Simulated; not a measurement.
# MgO (Fm-3m): Cd_Mg, q = 0, part 2 of 2

One charge state (0) of a substitutional impurity in MgO (Fm-3m), run in a cell of 54 host atoms with 1 Mg taken out and 1 Cd put in.

Plane-wave PAW DFT, r2SCAN; relaxation and single points of a defect supercell.

So far: Starting point; Geometry, r2SCAN.

## Step 3: Single point on the relaxed structure

Level of this step: plane-wave PAW DFT, r2SCAN; single point of a neutral defect supercell on the structure relaxed with r2SCAN; PAW set soft_1.

Defect states can disperse in a cell of this size, so the energy is taken again at a 2×2×2 shifted mesh, on the relaxed structure. This run also reports how far each state near the gap is spread.

The sampling is now a 2×2×2 shifted mesh.

Contents of q0.point/input.yaml:

```yaml
crystal:
  checkpoint: "../q0.relax.run"
  host: checkpoint
basis:
  ecutwfc: 500
  xc_grid: 2
hamiltonian:
  xc: r2scan
  pseudopotentials: { kind: paw, paw: { folder: soft_1 } }
kpoints:
  mp_grid: { grid: [2, 2, 2], shift: [0.5, 0.5, 0.5] }
scf:
  occupations: { method: fermi_dirac, width: 0.01 }
  max_iter: 60
output:
  forces: true
  eigenvalues: true
  charged_corrections:
    epsilon: 3.24
    static_epsilon: 10.37
    defect_position: [0.666667, 0.666667, 0.333333]
  eigenstates: { localisation: true }
  populations: true
  band_densities: [{ bands: [v1, v1] }, { bands: [c1, c1] }]
  write_density: true
  write_potential: true
  volumetric_format: npy
checkpoint:
  read: "../q0.relax.run"
  write: "../q0.point.run"
  compress: false
  write_wavefunctions: false
  write_every: 100000
```

On the command line:

```sh
$ dft run input.yaml --threads 4 --pin off --max-ram 7536MiB --backend cpu --events-out ev --progress --plain --runs-dir out
```

Numbers of over 12 decimals in the logs are rounded to 6 here.

What it wrote:

```text
[...]
crystal.checkpoint: the structure is that of <dir>, a `relax` run, at its step 7: its result, under r2scan at a charge of 0 e; 54 atoms read, 0 with a starting moment; crystal.structure_sha256 for this input is
[...]
Crystal: 54 atoms, lattice volume = 502.776 Å³
Basis set: ecut = 500 eV, 12675 PW (Γ), exchange–correlation on 144×144×144 points (8 copies of the dense FFT grid, shifted against one another)
Bands: 275, of which v1, the nominal top of the filled ones, is band 221 counted from 1 (220 counted from 0)
Symmetry: 1 space group operations
[...]
k-points: 4 of 8 (time reversal used)
[...]
SCF iter   6: F=-73792.142393 eV  HF=-73792.142393 eV  |F-HF|=1.52e-8  |Δ(HF+E_count)|=   3.59e-7  Δρ=4.48e-6  dr2=5.18e-8  dr2_τ=9.07e-9  ethr=2.26e-11  ⟨swp⟩=8.0  Hψ=7605  notcnv=0
SCF 1 converged in 6 iterations: F = -73792.142393 eV  dr2 = 5.18e-8
[...]
SCF converged after 6 iterations
Free energy (F): -73792.142393 eV
[...]
Internal energy: -73792.142393 eV  (E = F + TS)
E sigma→0 (E₀):  -73792.142393 eV
Fermi energy:    11.108852 eV
[...]
--- Forces (eV/Å), atoms counted from 1 ---
  atom   1  Mg     0.00438749     0.00667477     0.01057113
  atom   2  O     -0.01091160    -0.01035678     0.00133157
  [... 6 atoms left out ...]
  atom   9  Mg     0.00315094    -0.01006546    -0.00436779
  [... 18 atoms left out ...]
  atom  28  O      0.02751160     0.02763427     0.01419810
  [... 3 atoms left out ...]
  atom  32  O      0.02670974     0.01279973     0.02604907
  [... 1 atom left out ...]
  atom  34  O     -0.01342681    -0.02822052    -0.02777039
  [... 9 atoms left out ...]
  atom  44  O      0.01817126     0.02787815     0.02634803
  atom  45  Mg    -0.00075084     0.00477260     0.00048434
  atom  46  O     -0.02426951    -0.01370285    -0.02518122
  atom  47  Mg    -0.00656950    -0.00956371     0.00751383
  [... 2 atoms left out ...]
  atom  50  O     -0.02735806    -0.02870851    -0.01511326
  atom  51  Cd    -0.00690224     0.00437676    -0.00173002
  [... 3 atoms left out ...]
  max |Σ_I F_I| component: 2.34e-2 eV/Å
--- Band table (eV) ---
[...]
[... further k-points left out ...]
--- Löwdin populations: 54 sites ---
  site symbol       q [e]
     0     Mg      8.4328
     1      O      7.4273
  [... 6 atoms left out ...]
     8     Mg      8.4384
  [... 18 atoms left out ...]
    27      O      7.3977
  [... 3 atoms left out ...]
    31      O      7.3976
  [... 1 atom left out ...]
    33      O      7.3977
  [... 9 atoms left out ...]
    43      O      7.3977
    44     Mg      8.4382
    45      O      7.3977
    46     Mg      8.4384
  [... 2 atoms left out ...]
    49      O      7.3977
    50     Cd     18.5598
  [... 3 atoms left out ...]
  spilling = 0.008494 (of n_electrons = 442.000000)
--- Band densities, each state counted as filled ---
  window                                       electrons  max residual (eV)  cut levels
  bands: [v1, v1]                               2.000000            9.2e-10           1
  bands: [c1, c1]                               2.000000             1.5e-4           0
```

Elapsed: 50 s, on 4 threads of Arm Neoverse V2, shared host; peak memory 3.5 GiB.

The column dr2 measures how far the density is from self-consistency, as an energy; F and HF (Harris–Foulkes) agree once it is small.

Under r2SCAN at a 2×2×2 shifted mesh the largest force component on this structure is 0.03 eV/Å.

States next to the filling edge at the first k-point, on the run's own zero (eigenstates.tsv). The participation number counts the atoms that a state is spread over, of 54; bands count from 0.

| spin | band | energy (eV) | occupation | participation | largest share on | share |
| --- | --- | --- | --- | --- | --- | --- |
| both | 215 | 7.701 | 2.00 | 28.6 | O8 | 0.05 |
| both | 216 | 7.701 | 2.00 | 28.6 | O40 | 0.06 |
| both | 217 | 7.990 | 2.00 | 30.5 | O12 | 0.04 |
| both | 218 | 7.990 | 2.00 | 30.5 | O40 | 0.04 |
| both | 219 | 8.326 | 2.00 | 8.8 | O44 | 0.17 |
| both | 220 | 8.327 | 2.00 | 8.8 | O32 | 0.20 |
| both | 221 | 13.865 | 0.00 | 35.4 | Cd51 | 0.10 |
| both | 222 | 15.578 | 0.00 | 25.5 | Cd51 | 0.14 |
| both | 223 | 16.333 | 0.00 | 43.0 | Cd51 | 0.06 |
| both | 224 | 16.651 | 0.00 | 32.4 | Cd51 | 0.08 |
| both | 225 | 16.652 | 0.00 | 32.4 | Cd51 | 0.08 |

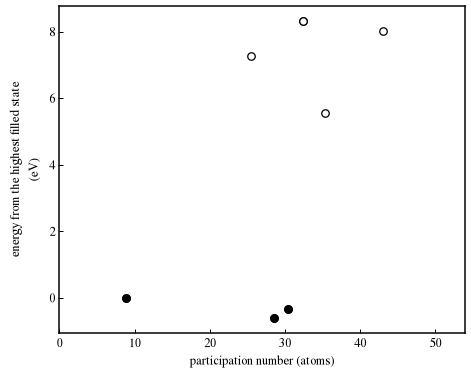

States next to the filling edge at the first k-point: energy against spread. Filled marks are occupied, open marks empty.

Under r2SCAN at the first k-point of a 2×2×2 shifted mesh, the highest filled state is spread over 9 of 54 atoms, and the lowest empty one, 5.54 eV above it, is spread over 35 of 54 atoms.

Löwdin populations of the atoms near the centre, and their excess over far atoms of the same element, which can also hold differences between inequivalent host sites (the log counts sites from 0):

| atom | distance from the centre (Å) | electrons | excess |
| --- | --- | --- | --- |
| Cd51 | 0.01 | 18.560 | - |
| O28 | 2.22 | 7.398 | -0.030 |
| O44 | 2.22 | 7.398 | -0.030 |
| O46 | 2.22 | 7.398 | -0.030 |
| O32 | 2.22 | 7.398 | -0.030 |
| O34 | 2.22 | 7.398 | -0.030 |
| O50 | 2.22 | 7.398 | -0.030 |
| Mg45 | 2.99 | 8.438 | 0.003 |

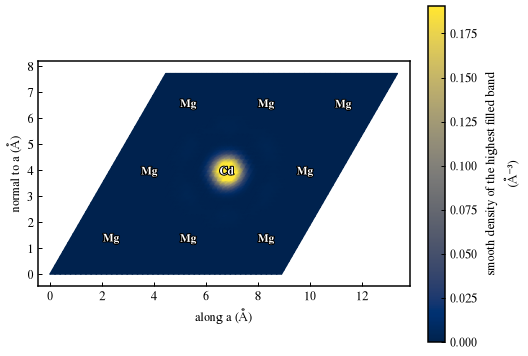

Smooth density of the highest filled band in the ac plane at fractional y = 0.667, through the centre, with atoms of Mg and Cd within 0.45 Å of it.

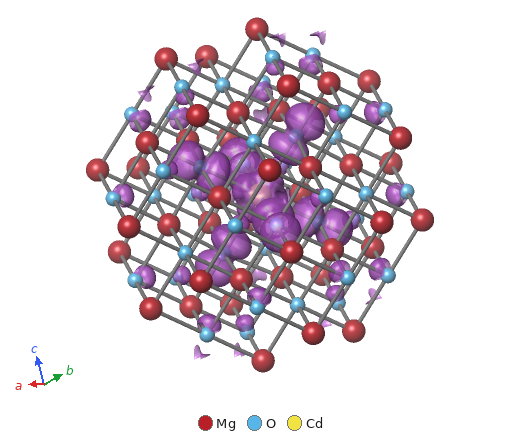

Surface of smooth density of the highest filled band = 0.022 Å⁻³, which holds about 70 % of the integral of its size. Atoms within 5.5 Å of the centre are drawn.

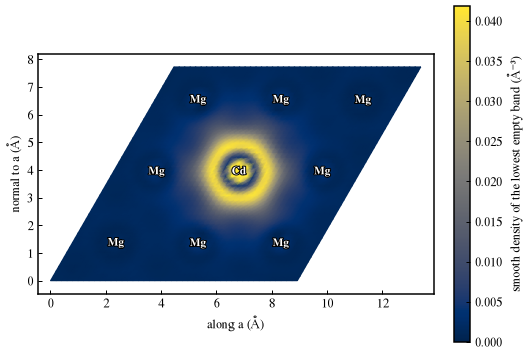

Smooth density of the lowest empty band in the ac plane at fractional y = 0.667, through the centre, with atoms of Mg and Cd within 0.45 Å of it.

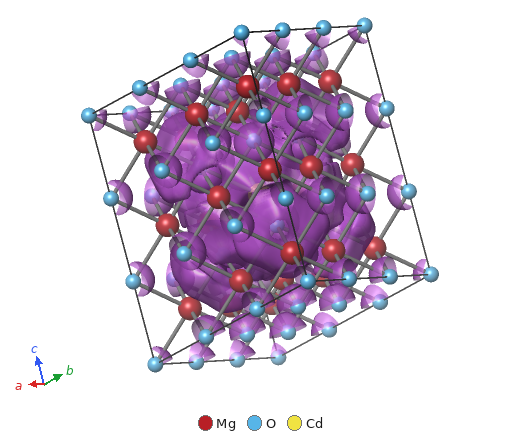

Surface of smooth density of the lowest empty band = 0.0037 Å⁻³, which holds about 70 % of the integral of its size. Bonds to atoms that aren't drawn are left out.

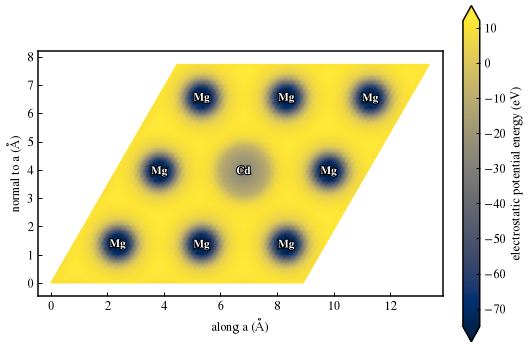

Electrostatic potential energy in the ac plane at fractional y = 0.667, through the centre, with atoms of Mg and Cd within 0.45 Å of it. With pseudopotentials it is smooth inside the atoms' cores, unlike the true potential.

From the caveats of place-levels on the r2SCAN run of this state at a 2×2×2 shifted mesh, each cut to its opening words:

- charge 0: its alignment with the host at atomic sites is doubtful: the cell is too small to show whether the defect's potential has decayed: take a larger one

## Step 4: Summary of results

| Property | Result |
| --- | --- |
| charge | 0 |
| total moment | none, the run has no spin polarisation |
| energy gained in the first finished relaxation of this state as set up | 2.00 eV, from the randomly displaced start |
| largest displacement from the ideal sites | 0.12 Å |
| neighbours of Cd51 | O 2.22, O 2.22, O 2.22, O 2.22, O 2.22, O 2.22 Å |
| move of Cd51 off its site | 0.00 Å |
| highest filled state at the first k-point | spread over 9 of 54 atoms |
| lowest empty state at the first k-point | 5.54 eV above it, spread over 35 of 54 atoms |

At charge 0 the cell relaxes by 2.00 eV from its start (a figure that depends in part on that start) in its first finished relaxation; after the last one (r2SCAN) atoms stand up to 0.12 Å from the ideal sites; at the first k-point the highest filled state is spread over 9 of 54 atoms and the lowest empty one lies 5.54 eV above it. place-levels (r2SCAN) holds charge 0 at 0 μB, and puts (+1/0) at -0.01 eV and (0/−1) at 5.75 eV (with band filling) above the valence top, with a gap of 5.68 eV. The energy fell by 2.005 eV from the randomly displaced start; against the sites as typed, O34 ends farthest off, by 0.12 Å, once the mean shift is taken out. Limits: the images are only 8.9 Å apart; r2SCAN makes the gap too small and tends to spread out bound carriers; spin–orbit coupling, which can matter with heavy atoms, is left out.

[Logs are printed without paths, hosts, clocks, repeated set-up lines and the standing remarks that a program may print on its own settings, such as how far it seeks lower states.]

[Hosts, paths, dates, database ids (printed as entryN), source tags and the programs' standing remarks are cut or masked in the printed files.]

[A defect's name tells the site on which it was built; relaxed atoms can leave that site.]

[For some hosts the program warned that the k-mesh of the response run may be too coarse for force constants and the static dielectric constant; such warnings are not shown here.]
